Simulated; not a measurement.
**Lattice dynamics of ZnS (F-43m)**

Aim: the vibrations of ZnS (F-43m), their spectra, and whether the structure is stable.

Program: an electronic-structure code. Level of theory: DFT PBE, scalar-relativistic, plane waves, PAW. Results are calculated unless marked as measured.

Experimental background.

“On the Surface Hardening of Zinc Sulfide Windows by Gallium Sulfide” (2024, pmc:11595366) reports for ZnS, sphalerite (zinc blende), by powder X-ray diffraction (untreated commercial multispectral-grade CVD/HIP polycrystalline window): lattice constant a (cubic a, untreated; bracketed figure appears to be the next digit …) 5.411 Å [commercial polycrystalline ceramic window; bracketed digit ambiguous (next digit or …].

For ZnS, zincblende (literature value, sample not described, 19 K), “Electronic, vibrational, and thermodynamic properties of ZnS (zincblende and rocksalt structure)” (2009, arxiv:0911.5022) quotes earlier work: band gap (direct gap E0 at Gamma) 3.85 eV [literature value at 19 K; includes electron-phonon renormalization, which the paper puts …].

Report form: the programs' logs are mostly left out.

The database entry behind the starting cell differs from later determinations by our own check (about 0.1 % short), so it need not match the best structure at ambient conditions.

### Step 1. Starting point

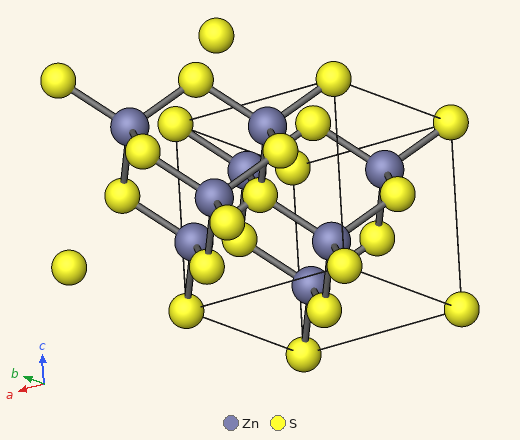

Start, viewed from a free direction; zinc blue, sulfur yellow. 1×2×1 cells are drawn. This picture shows the conventional cell, with its axes. Bonds to atoms that aren't drawn are left out. Some periodic images of atoms are drawn too.

Structure file:

```cif
data_structure
_symmetry_space_group_name_H-M 'F-43m'
_symmetry_Int_Tables_number 216
_cell_length_a 5.4040
_cell_length_b 5.4040
_cell_length_c 5.4040
_cell_angle_alpha 90.000
_cell_angle_beta 90.000
_cell_angle_gamma 90.000
_cell_volume 157.81
loop_
_atom_site_label
_atom_site_type_symbol
_atom_site_symmetry_multiplicity
_atom_site_Wyckoff_symbol
_atom_site_fract_x
_atom_site_fract_y
_atom_site_fract_z
_atom_site_occupancy
Zn1 Zn 4 d 0.25000 0.25000 0.75000 1
S1 S 4 a 0.00000 0.00000 0.00000 1
```

### Step 2. Relaxation

The cell and atoms are relaxed, since residual forces and stress would shift the frequencies.

File input.yaml:

```yaml
crystal:
  lattice:
    - [0.0, 2.702, 2.702]
    - [2.702, 0.0, 2.702]
    - [2.702, 2.702, 0.0]
  atoms:
    - { symbol: Zn, position: [0.25, 0.25, 0.25] }
    - { symbol: S, position: [0.0, 0.0, 0.0] }
kpoints:
  mp_grid: { grid: [8, 8, 8] }
hamiltonian:
  xc: pbe
scf:
  occupations: { method: gaussian, width: 0.02 }
output:
  forces: true
  stress: true
  eigenvalues: true
  write_density: true
  write_potential: true
  elf: true
  volumetric_format: npy
relax:
  adjacent_minimum: "off"
  f_tol: 0.005
  max_steps: 80
  cell: { stress_tol: 0.05 }
```

Launch:

```
> dft run input.yaml --threads 4 --pin off --max-ram 7168MiB --backend cpu --events-out ev --progress --plain --runs-dir out
```

The job ended after 2.1 s (4 threads of Arm Neoverse V2, shared host; peak memory 0.33 GiB; 7.2 s of CPU time).

Step by step:

| step | energy less that of the first step (eV) | largest force component (eV/Å) | pressure (GPa) | volume (Å³) |
| --- | --- | --- | --- | --- |
| 1 | 0.0000 | 0.0000 | 1.60 | 39.45 |
| 2 | -0.0033 | 0.0000 | 0.68 | 39.94 |
| 3 | -0.0039 | 0.0000 | 0.02 | 40.31 |
| 4* | -0.0043 | 0.0000 | 0.02 | 40.31 |

Relaxation steps marked * repeat the geometry before them on a plane-wave basis chosen anew for their cell, so energy and pressure can jump there.

The run keeps the 24 symmetry operations that it works with, so distortions that break them were not tested.

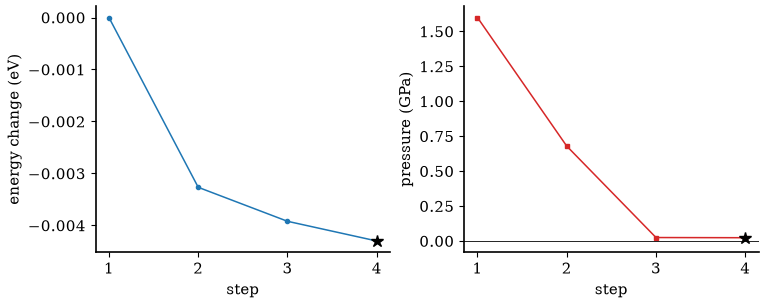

Energy and pressure along the relaxation. Stars mark steps on a basis chosen anew.

| conventional cell, symmetrised | before | after | change |
| --- | --- | --- | --- |
| a (Å) | 5.404 | 5.443 | +0.7 % |
| b (Å) | 5.404 | 5.443 | +0.7 % |
| c (Å) | 5.404 | 5.443 | +0.7 % |
| volume (Å³/atom) | 19.73 | 20.16 | +2.2 % |

Final coordinates:

```xyz
2
Lattice="0.0000 2.7215 2.7215 2.7215 0.0000 2.7215 2.7215 2.7215 0.0000" Properties=species:S:1:pos:R:3 pbc="T T T"
Zn    1.3607    1.3607    1.3607
S     0.0000    0.0000    0.0000
```

Numbers from this step:

| Property | Result |
| --- | --- |
| pressure | 0.02341 GPa |
| gap on the k-mesh | 2.016 eV |
| volume per atom | 20.16 Å³ |
| direct gap on mesh | 2.016 eV |

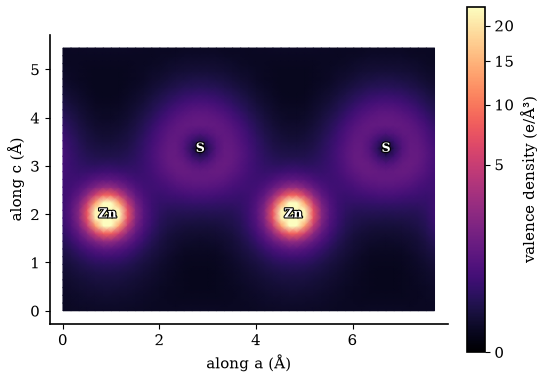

Valence density in the ac plane of a cell with a along [110], b along [-110] and c along [001] of the cube at fractional y = 0.000, with atoms of Zn and S within 0.2 Å of it. It is the smooth field of the valence electrons, not physical close to the nuclei. The map starts off the cell's origin, so that atoms lie inside it. The colour scale is stretched toward low values.

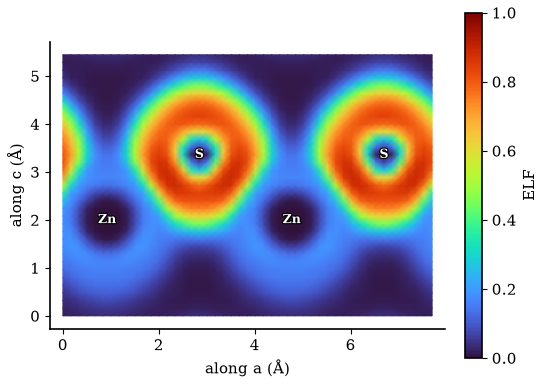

ELF in the ac plane of a cell with a along [110], b along [-110] and c along [001] of the cube at fractional y = 0.000, with atoms of Zn and S within 0.2 Å of it. It is the smooth field of the valence electrons, not physical close to the nuclei. The map starts off the cell's origin, so that atoms lie inside it.

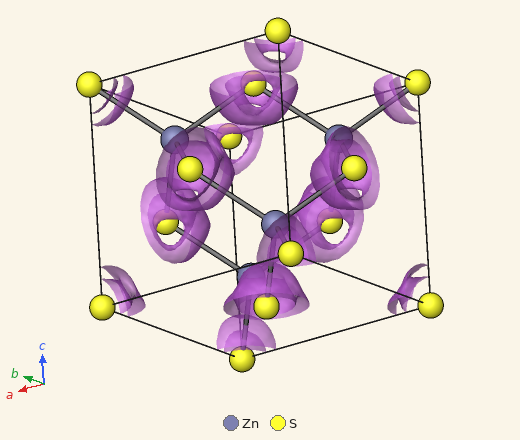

Surface of ELF = 0.81. Bonds to atoms that aren't drawn are left out.

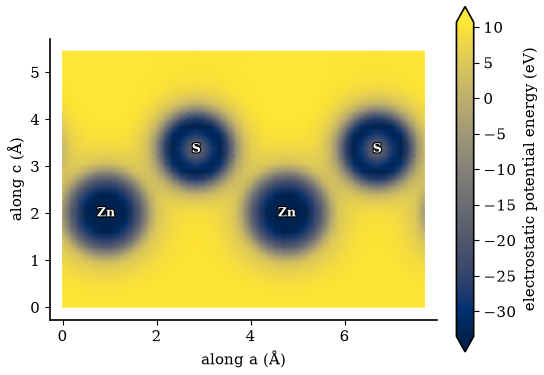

Electrostatic potential energy in the ac plane of a cell with a along [110], b along [-110] and c along [001] of the cube at fractional y = 0.000, with atoms of Zn and S within 0.2 Å of it. With pseudopotentials it is smooth inside the atoms' cores, unlike the true potential. The map starts off the cell's origin, so that atoms lie inside it.

In this step the volume went from 19.73 to 20.16 Å³/atom.

### Step 3. Relaxing to small forces for the phonons

Phonons need a cell at rest on their own settings, so the relaxation is repeated with tight tolerances on forces and stress, using the mesh and the filling of the phonon run that follows.

File input.yaml:

```yaml
crystal:
  lattice:
    - [0.0, 2.7214990183, 2.7214990183]
    - [2.7214990183, 0.0, 2.7214990183]
    - [2.7214990183, 2.7214990183, 0.0]
  atoms:
    - { symbol: Zn, position: [0.25, 0.25, 0.25] }
    - { symbol: S, position: [0.0, 0.0, 0.0] }
kpoints:
  mp_grid: { grid: [8, 8, 8] }
hamiltonian:
  xc: pbe
scf:
  occupations: { method: fixed }
output:
  forces: true
  stress: true
  eigenvalues: true
relax:
  adjacent_minimum: "off"
  f_tol: 0.001
  max_steps: 60
  cell: { stress_tol: 0.01 }
```

Elapsed: 1.7 s, on 4 threads; peak memory 0.32 GiB.

Little changed from the start: no atom moved by 0.005 Å and no cell edge by 0.1 %.

This step gave:

```yaml
pressure: 1.47e-4 GPa
gap_on_the_k_mesh: 2.015 eV
direct_gap_on_mesh: 2.015 eV
```

The forces vanish by symmetry and the pressure is 0.000 GPa, within the tolerances set. The cell now holds 20.16 Å³/atom.

### Step 4. Zone-centre response

The zone centre is the only wavevector solved here; it holds the modes that light can see, as far as symmetry allows. No field response is asked.

input.yaml, the sections that differ from step 3:

```yaml
crystal:
  lattice:
    - [0.0, 2.7218044894, 2.7218044894]
    - [2.7218044894, 0.0, 2.7218044894]
    - [2.7218044894, 2.7218044894, 0.0]
  atoms:
    - { symbol: Zn, position: [0.25, 0.25, 0.25] }
    - { symbol: S, position: [0.0, 0.0, 0.0] }
output:
  eigenvalues: true
phonons:
  method: dfpt
# kpoints, hamiltonian, scf: as in step 3
# relax: removed
```

Wall time 2.5 s (4 threads); peak memory 0.4 GiB; 8.7 s of CPU time.

This step gave:

```
sum-rule residual before enforcement                    : 3.80e-4 eV/Å²
point group                                             : -43m
highest optical mode at the zone centre (no LO-TO term) : 260.0 cm⁻¹
lowest optical zone-centre mode                         : 260.0 cm⁻¹
```

Without the LO-TO term. Patterns of degenerate modes are one choice out of their space. The modes at Γ (shares of kinetic energy by element, %):

| mode | frequency (cm⁻¹) | symmetry | Zn % | S % |
| --- | --- | --- | --- | --- |
| 1 | 0.0 | acoustic | 67 | 33 |
| 2 | 0.0 | acoustic | 67 | 33 |
| 3 | 0.0 | acoustic | 67 | 33 |
| 4 | 260.0 | T2 | 33 | 67 |
| 5 | 260.0 | T2 | 33 | 67 |
| 6 | 260.0 | T2 | 33 | 67 |

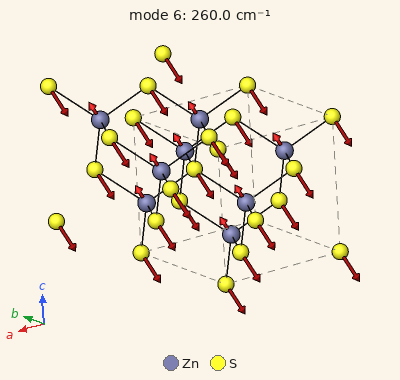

Displacement patterns of mode 6 at Γ; arrows are exaggerated. Bonds to atoms that aren't drawn are left out. 1×2×1 conventional cells are drawn. Some periodic images of atoms are drawn too.

Before it was imposed, the acoustic sum rule was missed by 3.8e-4 eV/Å². Small misses are needed for a sound result but don't prove that mesh and cutoff are converged. The lowest optical mode is real, 260 cm⁻¹.

### Step 5. Outcome

| Property | Result |
| --- | --- |
| space group after relaxation (within 0.01 Å) | F-43m |
| volume per atom | 20.2 Å³ |
| gap on the k-mesh | 2.01 eV |
| highest optical mode at the zone centre (no LO-TO term) | 260 cm⁻¹ |
| lowest optical zone-centre mode | 260 cm⁻¹ |
| imaginary modes at Γ (the only wavevector solved) | none |

What this shows: The structure is stable against zone-centre distortions, since no mode there is imaginary; other wavevectors were not solved, so zone-boundary instabilities are untested. Without the field, the optical modes at Γ form one degenerate level at 260 cm⁻¹. No dispersion was computed. The highest mode in this list at Γ, 260.0 cm⁻¹, has its largest share on S (67 % of the kinetic energy). These are harmonic frequencies at zero temperature: anharmonic shifts, linewidths and thermal expansion are left out.

Computed beside measured:

| quantity | measured | PBE, PAW |
| --- | --- | --- |
| lattice constant a (Å) | 5.411 | 5.444 (+0.6 %) |
| band gap (direct gap) (eV) | 3.85 | 2.01 (-1.84 eV) |

Measured values from pmc:11595366 (2024) and arxiv:0911.5022 (2009).

**Verdict.** The lattice constant a is off by +0.6 %: good agreement. The band gap is off by -1.84 eV: a clear miss. Local and semilocal functionals usually give gaps below the measured ones. Zero-point and thermal motion shift the measured gap. The grades are ours: good and fair within 0.7 and 1.5 % for the lattice constant a. For lattice constants the calculation has a static lattice, without zero-point motion or thermal expansion. As a rule both would widen the computed cell, so the excess over experiment is if anything larger than shown.

[Logs are printed without paths, hosts, clocks, repeated set-up lines and the standing remarks that a program may print on its own settings, such as how far it seeks lower states.]

[Hosts, paths, dates, database ids (printed as entryN), source tags and the programs' standing remarks are cut or masked in the printed files.]
